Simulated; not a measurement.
# Run report: Zn₄HSe₄ (charge +1), single-point calculation

System: Zn₄HSe₄ (defect cell, 9 atoms in the cell, total charge +1).
Method: DFT LDA, scalar-relativistic, plane waves, PAW, PAW set soft_1, no spin polarisation.

The structure derives from a Materials Project entry. Figures and captions count atoms from 1; the log counts them from 0 in places.

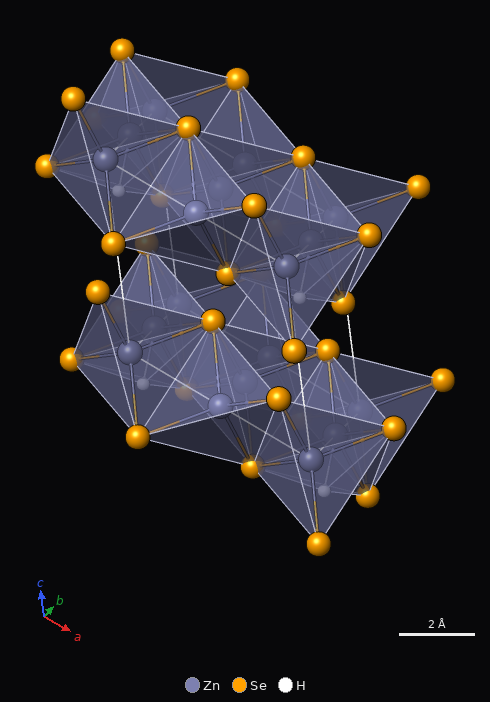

*The input geometry (polyhedral view of the cell of the calculation, seen slightly off an axis; polyhedra are completed across the faces of the cell).*

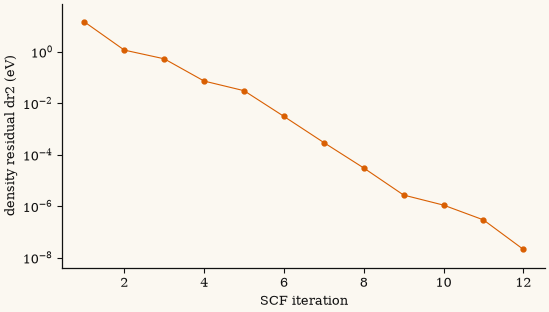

*Convergence of the self-consistent field: density residual dr2 against the SCF iteration.*

The residual falls at every step.

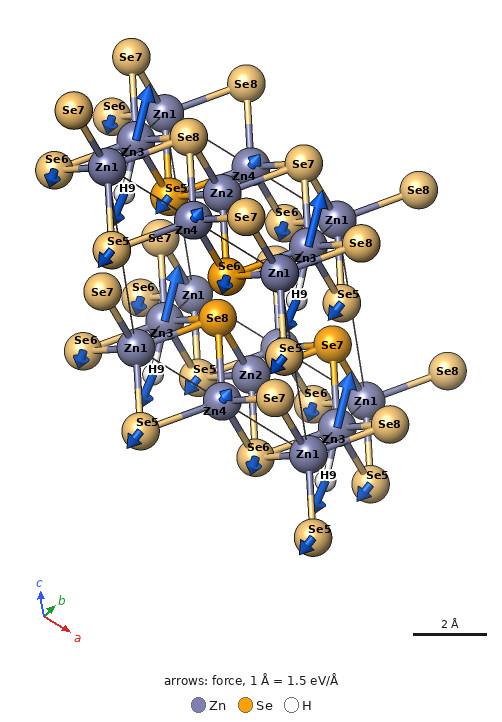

*Forces on the atoms as blue arrows (ball-and-stick view of the cell of the calculation, seen slightly off an axis; neighbours outside the cell are drawn fainter; atoms are numbered from 1 in the order of the input).*

The largest act on Zn3 (2.43 eV/Å); H9 (1.73 eV/Å); Se5 (0.95 eV/Å); Se6 (0.85 eV/Å). The geometry is not a stationary point of this energy.

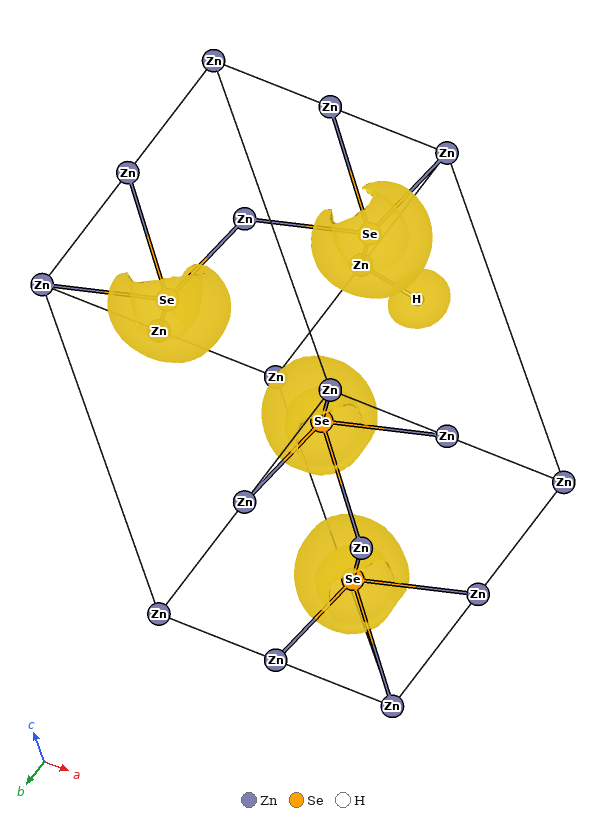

*Isosurface of the electron localisation function at 0.75 (yellow), seen at an oblique angle. Only the valence region is drawn (cores and ρ < 0.01 e/Å³ removed). Sticks mark near contacts. The outline is the calculation cell.*

Values along the shortest contacts: Zn–H (1.51 Å): the ELF climbs to about 1 towards the hydrogen, as it does in any bond to H. Zn–Se (2.48 Å): the ELF is about 0.50 at the midpoint. Core electrons are frozen (PAW), so the fields are smoothed inside the atomic spheres.

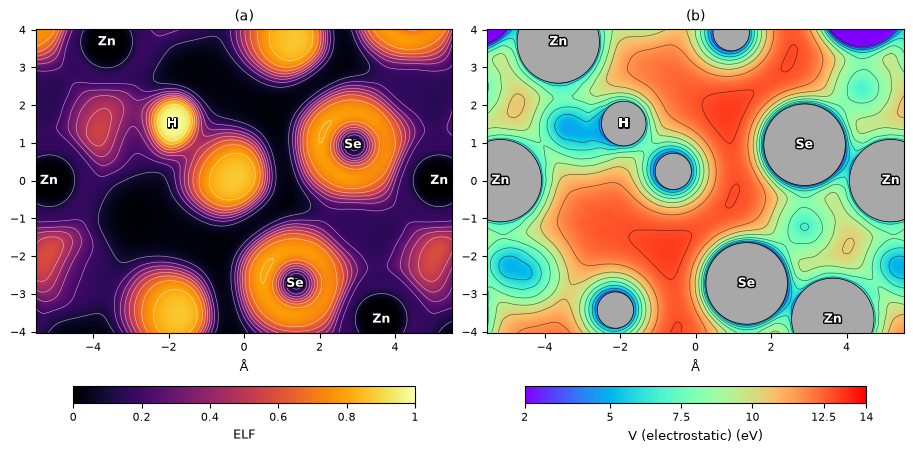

*(a) ELF; (b) electrostatic potential (local pseudopotential plus Hartree) felt by an electron on the (111) plane of the calculation cell. Grey discs, where drawn, cover atomic cores.*

Atoms in the plane: Zn, Se and H. Zn–Se (2.48 Å): the ELF is about 0.55 at the midpoint. Outside the cores the potential energy rises away from the atoms and is highest about 2.2 Å from the nearest atoms; outside the discs it spans about 11 eV, and its zero is arbitrary.

The input that produced these results follows, with the program's output.

## Input
```yaml
crystal:
  lattice:
    - [-3.9820046754, -3.9820046754, 0.0]
    - [-3.9820046754, 3.9820046754, 0.0]
    - [3.9820046754, 0.0, -5.2585263399]
  atoms:
    - { symbol: Zn, position: [1.0, 1.0, 1.0] }
    - { symbol: Zn, position: [0.5, 0.5, 1.0] }
    - { symbol: Zn, position: [1.0, 0.5, 1.0] }
    - { symbol: Zn, position: [0.5, 1.0, 1.0] }
    - { symbol: Se, position: [0.1101682683, 0.6101682683, 0.7203365366] }
    - { symbol: Se, position: [0.6101682683, 0.1101682683, 0.7203365366] }
    - { symbol: Se, position: [0.8898317317, 0.8898317317, 0.2796634634] }
    - { symbol: Se, position: [0.3898317317, 0.3898317317, 0.2796634634] }
    - { symbol: H, position: [0.9583126007, 0.291645934, 0.7422074293] }
total_charge: 1
basis:
  ecutwfc: 420
kpoints:
  mp_grid: { grid: [6, 6, 6] }
hamiltonian:
  xc: lda
  pseudopotentials: { kind: paw, paw: { folder: soft_1 } }
scf:
  occupations: { method: gaussian, width: 0.05 }
output:
  forces: true
  stress: true
  eigenvalues: true
  write_density: true
  write_potential: true
  elf: true
  volumetric_format: npy
```

Launch command:
```bash
dft run input.yaml --threads 4 --pin off --max-ram 8192MiB --backend cpu --events-out ev --progress --plain --runs-dir out
```

## Output
```
Warning: [file] the record states the generating functional pbe (its physics header spells it `PBE`), which answers neither for hamiltonian.xc's functional nor for the lda family's — results may be inconsistent (PPs are generated against a specific XC)
Warning: [file] the record states the generating functional pbe (its physics header spells it `PBE`), which answers neither for hamiltonian.xc's functional nor for the lda family's — results may be inconsistent (PPs are generated against a specific XC)
Warning: [file] the record states the generating functional pbe (its physics header spells it `PBE`), which answers neither for hamiltonian.xc's functional nor for the lda family's — results may be inconsistent (PPs are generated against a specific XC)
Engine: dft, aarch64-unknown-linux-gnu
Pseudopotentials: kind: paw
Pseudopotential: Zn, paw, valence charge 12, recommended cutoff 420 eV (normal), [file]
Pseudopotential: Se, paw, valence charge 16, recommended cutoff 420 eV (normal), [file]
Pseudopotential: H, paw, valence charge 1, recommended cutoff 420 eV (normal), [file]
Functional definition: SPW92
  exchange = slater_x
  correlation = pw_c
Crystal: 9 atoms, lattice volume = 166.762 Å³
Basis set: ecut = 420 eV, 3273 PW (Γ)
Bands: 68, of which v1, the nominal top of the filled ones, is band 56 counted from 1 (55 counted from 0)
Symmetry: 1 space group operations
Space group: P1 (ITA 1), of the structure as read, at distance tolerance 5.5e-5 Å
k-points: 112 of 216 (time reversal used)
Non-local potential: Zn, projectors of the file, l = 0: 2, l = 1: 2, l = 2: 3, l = 3: 1
Non-local potential: Se, projectors of the file, l = 0: 2, l = 1: 2, l = 2: 3, l = 3: 1
Non-local potential: H, projectors of the file, l = 0: 2, l = 1: 1
PAW form: soft (Blöchl's): semilocal exchange-correlation on the pseudo side does not see the compensation charge
PAW frozen core: Zn, regenerated for the run's functional, and the local potential with it (the file was generated under x = pbe(κ = 0.804, μ = 0.2195149727645171), c = pbe(β = 0.06672455060314922))
PAW frozen core: Se, regenerated for the run's functional, and the local potential with it (the file was generated under x = pbe(κ = 0.804, μ = 0.2195149727645171), c = pbe(β = 0.06672455060314922))
PAW one-centre angular grid: Zn, 590 points (default); XC on 64 Gauss nodes
PAW one-centre angular grid: Se, 590 points (default); XC on 64 Gauss nodes
PAW one-centre angular grid: H, 110 points (default); XC on 64 Gauss nodes
Initial density: superposition of atomic densities (chi_scale 0.1, normalization cell, long waves kept (reshape's long-wave potential 0.08 eV rms))
Initial wavefunctions: pseudopotential atomic-orbital guess
Functional: x = slater, c = lda
SCF iter   1: F=—  HF=-34548.150857 eV  |F-HF|=—  |Δ(HF+E_count)|=         —  Δρ=9.41e-2  dr2=1.46e1  ethr=3.10e-3  ⟨swp⟩=6.1  Hψ=31983  notcnv=0  defer=148
preconditioner: auto → Resta (q_TF=auto, 2.553 Å⁻¹)  ε∞=4.7  [insulator: Δε(μ)=0.089 eV  Ē_g=12.671 eV  σ=0.050 eV  W_gap=0.79  n_scr=44 (ndim 8)  ℏωp=24.4 eV  f_vac=0.024  D(μ)=0.22/eV (n_scr^D=0)  ε∞_Penn≈4.7]
SCF iter   2: F=—  HF=-34544.427070 eV  |F-HF|=—  |Δ(HF+E_count)|=    3.72e0  Δρ=1.75e-2  dr2=1.17e0  ethr=3.10e-3  ⟨swp⟩=3.0  Hψ=13838  notcnv=0  defer=638
SCF iter   3: F=—  HF=-34543.887207 eV  |F-HF|=—  |Δ(HF+E_count)|=   5.40e-1  Δρ=1.37e-2  dr2=5.37e-1  ethr=1.04e-3  ⟨swp⟩=2.0  Hψ=12299  notcnv=0  defer=646
SCF iter   4: F=—  HF=-34543.809559 eV  |F-HF|=—  |Δ(HF+E_count)|=   7.76e-2  Δρ=8.54e-3  dr2=7.33e-2  ethr=4.79e-4  ⟨swp⟩=3.1  Hψ=12810  notcnv=0  defer=638
SCF iter   5: F=—  HF=-34543.836095 eV  |F-HF|=—  |Δ(HF+E_count)|=   2.65e-2  Δρ=5.81e-3  dr2=3.10e-2  ethr=6.55e-5  ⟨swp⟩=2.0  Hψ=12317  notcnv=0  defer=637
SCF iter   6: F=—  HF=-34543.821568 eV  |F-HF|=—  |Δ(HF+E_count)|=   1.45e-2  Δρ=1.85e-3  dr2=3.11e-3  ethr=2.77e-5  ⟨swp⟩=2.0  Hψ=12089  notcnv=0  defer=637
SCF iter   7: F=—  HF=-34543.821434 eV  |F-HF|=—  |Δ(HF+E_count)|=   1.33e-4  Δρ=4.79e-4  dr2=2.99e-4  ethr=2.78e-6  ⟨swp⟩=2.0  Hψ=11391  notcnv=0  defer=635
SCF iter   8: F=—  HF=-34543.821674 eV  |F-HF|=—  |Δ(HF+E_count)|=   2.40e-4  Δρ=1.29e-4  dr2=3.08e-5  ethr=2.67e-7  ⟨swp⟩=2.0  Hψ=13251  notcnv=0  defer=635
SCF iter   9: F=—  HF=-34543.821712 eV  |F-HF|=—  |Δ(HF+E_count)|=   3.81e-5  Δρ=4.34e-5  dr2=2.73e-6  ethr=2.75e-8  ⟨swp⟩=2.0  Hψ=13253  notcnv=0  defer=635
SCF iter  10: F=—  HF=-34543.821713 eV  |F-HF|=—  |Δ(HF+E_count)|=   8.85e-7  Δρ=3.60e-5  dr2=1.11e-6  ethr=2.43e-9  ⟨swp⟩=2.0  Hψ=13253  notcnv=0  defer=635
SCF iter  11: F=—  HF=-34543.821712 eV  |F-HF|=—  |Δ(HF+E_count)|=   4.37e-7  Δρ=1.74e-5  dr2=2.96e-7  ethr=9.91e-10  ⟨swp⟩=2.0  Hψ=10554  notcnv=0  defer=635
SCF iter  12: F=-34543.821712 eV  HF=-34543.821712 eV  |F-HF|=4.68e-9  |Δ(HF+E_count)|=   1.57e-8  Δρ=3.36e-6  dr2=2.12e-8  ethr=8.93e-11  ⟨swp⟩=16.7  Hψ=61740  notcnv=0
SCF 1 converged in 12 iterations: F = -34543.821712 eV  dr2 = 2.12e-8
  greatest PAW one-centre occupation: 1.000 electrons in one spin orbital (limit 2), on the Se atom at site 4 (counted from 0), in its partial waves of l = 2
SCF converged after 12 iterations
Free energy (F): -34543.821712 eV
Harris-Foulkes:  -34543.821712 eV  (|F-HF|=4.68e-9)
Internal energy: -34543.821712 eV  (E = F + TS)
E sigma→0 (E₀):  -34543.821712 eV
Entropy (-TS):   -0.000001 eV (-0.000 meV/atom)
Fermi energy:    7.675085 eV
--- Per-component energies (eV) ---
  E_band       = -1505.607269
  E_kinetic    = 1040.663329
  E_local      = -19092.653126  (includes V_loc(G=0)·N_el)
  E_nonlocal   = 1883.700955
  E_hartree    = 8848.780326
  E_xc         = -651.521947
  E_vxc        = -570.772821  (∫ρ·V_xc dr)
  E_paw        = -15481.948049  (= ΣΔE_a)
  E_vpaw       = -2464.106212  (= ΣTr[D̂ρ^β])
  E_aug_tail   = -0.003268  (compensation charges beyond the density's cutoff)
  E_ewald      = -11105.937944
  E_core_change = 15.098014  (= ΣΔE_core)
  E_smearing   = -0.000001  (= −TS)
  E_closure    = -0.000000  (closes the sum)
  E_deformation_potential = 13.544393  (in the stress; not in F)
  Σ components = -34543.821712   (vs F -34543.821712, Δ=0.00e0)
--- Forces (eV/Å), atoms counted from 1 ---
  atom   1  Zn     0.13972631    -0.10540993    -0.38991620
  atom   2  Zn    -0.15242223    -0.15474528    -0.40138221
  atom   3  Zn     0.08003518     0.93295690    -2.24659767
  atom   4  Zn    -0.03963347    -0.07171649    -0.72189574
  atom   5  Se     0.26599745    -0.09131850     0.90874820
  atom   6  Se    -0.18330694    -0.06793000     0.82753237
  atom   7  Se     0.00009560    -0.23599432     0.10902220
  atom   8  Se     0.00038046    -0.07293446     0.19175246
  atom   9  H     -0.11087191    -0.13291688     1.72270900
  max |Σ_I F_I| component: 2.76e-5 eV/Å
--- Stress (GPa, compression-positive) ---
        0.194533       0.137326      -0.011424
        0.137326       1.214485      -0.052562
       -0.011424      -0.052562       3.611247
  P = ⅓ Tr σ = 1.6734 GPa (16.734 kbar)
--- Band table (eV; the first three rows and the last of 112) ---
  k-point 0: bands = ["-40.2371", "-40.2055", "-40.2005", "-40.1578", "-40.1293", "-40.1244", "-40.1027", "-40.1003", "-40.0369", "-40.0344", "-39.6143", "-39.6086", "-39.6032", "-39.5820", "-39.5789", "-39.5411", "-39.5370", "-39.5359", "-39.5230", "-39.5192", "-6.5580", "-5.3606", "-4.9481", "-4.8172", "-0.8713", "-0.1995", "-0.0406", "0.0258", "0.1245", "0.1885", "0.2485", "0.3995", "0.5706", "0.6283", "0.6337", "0.7641", "0.8502", "0.8573", "0.9179", "0.9430", "0.9981", "1.0064", "1.0255", "1.2352", "2.0494", "2.8507", "3.0898", "3.6720", "4.1739", "4.2927", "4.3206", "4.6092", "4.7176", "7.1055", "7.4503", "7.5550", "7.7968", "9.2149", "9.9400", "11.8335", "12.6897", "12.7484", "12.8957", "12.9517", "12.9915", "13.0331", "15.0402", "15.7282"]
  k-point 1: bands = ["-40.2371", "-40.2055", "-40.2005", "-40.1578", "-40.1293", "-40.1244", "-40.1027", "-40.1003", "-40.0369", "-40.0344", "-39.6143", "-39.6086", "-39.6032", "-39.5820", "-39.5789", "-39.5411", "-39.5370", "-39.5359", "-39.5230", "-39.5192", "-6.4929", "-5.3635", "-5.0447", "-4.8216", "-0.8961", "-0.2063", "-0.0378", "0.0198", "0.1026", "0.1677", "0.2448", "0.4040", "0.5588", "0.6204", "0.6245", "0.7661", "0.8468", "0.8517", "0.9033", "0.9431", "0.9911", "0.9996", "1.0226", "1.2341", "2.0482", "2.9321", "2.9763", "3.8093", "4.4260", "4.4935", "4.5180", "4.7180", "4.8264", "6.7147", "7.2576", "7.3426", "7.8360", "9.4693", "10.3494", "11.3344", "11.8914", "11.9741", "12.2618", "12.4567", "13.2025", "13.2215", "15.2841", "16.5370"]
  k-point 2: bands = ["-40.2371", "-40.2055", "-40.2005", "-40.1578", "-40.1293", "-40.1244", "-40.1027", "-40.1003", "-40.0369", "-40.0344", "-39.6143", "-39.6086", "-39.6032", "-39.5820", "-39.5789", "-39.5411", "-39.5370", "-39.5359", "-39.5230", "-39.5191", "-6.3301", "-5.3704", "-5.2697", "-4.8290", "-0.9442", "-0.2205", "-0.0245", "0.0079", "0.0564", "0.1273", "0.2373", "0.4295", "0.5227", "0.6023", "0.6055", "0.7718", "0.8395", "0.8411", "0.8732", "0.9454", "0.9798", "0.9892", "1.0183", "1.2322", "2.0424", "2.7391", "3.2231", "4.1804", "4.7198", "4.8927", "4.9148", "5.0924", "5.1411", "6.0832", "6.8528", "6.9084", "7.8899", "9.7295", "10.5776", "10.7859", "10.8213", "11.1272", "11.3581", "11.9748", "13.7089", "13.7445", "15.0267", "16.2862"]
  k-point 111: bands = ["-40.2371", "-40.2055", "-40.2005", "-40.1578", "-40.1293", "-40.1244", "-40.1027", "-40.1003", "-40.0369", "-40.0344", "-39.6143", "-39.6086", "-39.6032", "-39.5820", "-39.5789", "-39.5411", "-39.5370", "-39.5359", "-39.5230", "-39.5191", "-5.8482", "-5.6701", "-5.1967", "-5.1048", "-0.8778", "-0.0288", "0.0690", "0.1281", "0.1815", "0.5132", "0.5410", "0.5780", "0.6538", "0.6772", "0.6961", "0.7118", "0.7417", "0.7489", "0.7599", "0.7744", "0.7810", "0.8680", "0.8918", "0.9091", "1.5512", "1.8581", "2.0516", "2.8798", "4.8641", "5.1874", "5.9620", "6.2876", "6.3564", "6.7378", "6.7586", "6.8806", "7.8130", "9.9480", "11.1591", "11.2126", "11.8270", "12.8067", "13.0660", "13.1543", "13.2142", "13.5760", "13.9882", "14.3943"]
```

## Results in brief

- outcome: converged
- electrons treated: 112
- free energy: −34543.8217 eV
- Fermi energy: 7.675 eV
- gap on the k-point mesh: 0.24 eV
- pressure: 1.67 GPa
- largest force (length of the vector): 2.434 eV/Å
- hardware: 4 threads of Arm Neoverse N1, 98 GiB of memory available, shared host
- wall time: 90 s (CPU time 5.9 min)
- peak memory: 1.1 GiB

## Notes

The program warns: the PAW datasets were made with another functional.
